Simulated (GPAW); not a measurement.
# The As K absorption edge of AsP, by direction of the field

AsP in the trigonal space group R3m; a = 3.685 Å and c = 9.979 Å. The absorbing As atom has six P at 2.45 to 3.00 Å as nearest neighbours. The As K edge was computed with LDA in GPAW, from dipole transitions into the empty bands. One of the 14 atoms of the repeated cell carries a core hole, and the excited electron sits in the lowest empty state. Each line is drawn as a Gaussian of 2.14 eV full width that widens to 3.5 eV at 25 eV.

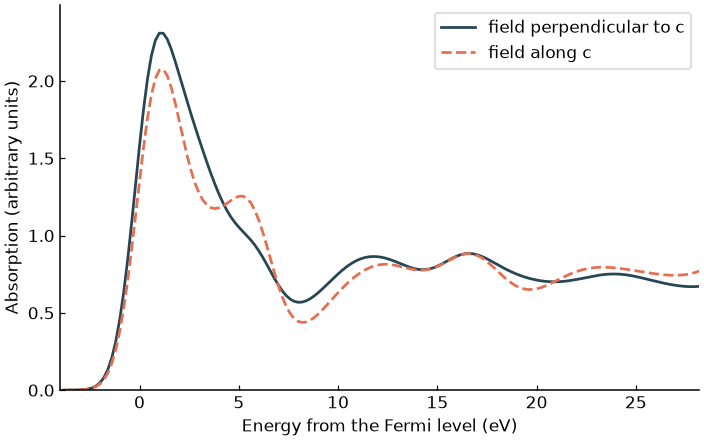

The highest maximum belongs to the field perpendicular to c, at 1.1 eV; the curve for the field along c peaks at 1.1 eV with 90 % of that height. The 1s level is round, so the dependence on direction comes from the empty p states alone. The cell is small for a core hole: its images are 6.5 Å away. The structure is taken as given: this run doesn't tell whether it is the form that the compound takes at room conditions.

What the underlying runs cost (GPAW, LDA, AsP, cutoff 430 eV), all on 4 MPI ranks of Arm Neoverse V1, shared host:

| run | atoms | k-mesh | spectrum's k-mesh | empty bands | core hole | wall time |
| --- | --- | --- | --- | --- | --- | --- |
| SCF | 2 | 8×8×8 | – | – | – | 6.3 s |
| core-level spectrum | 14 | 4×4×4 | 4×4×4 | 165 | XCH | 6 min |
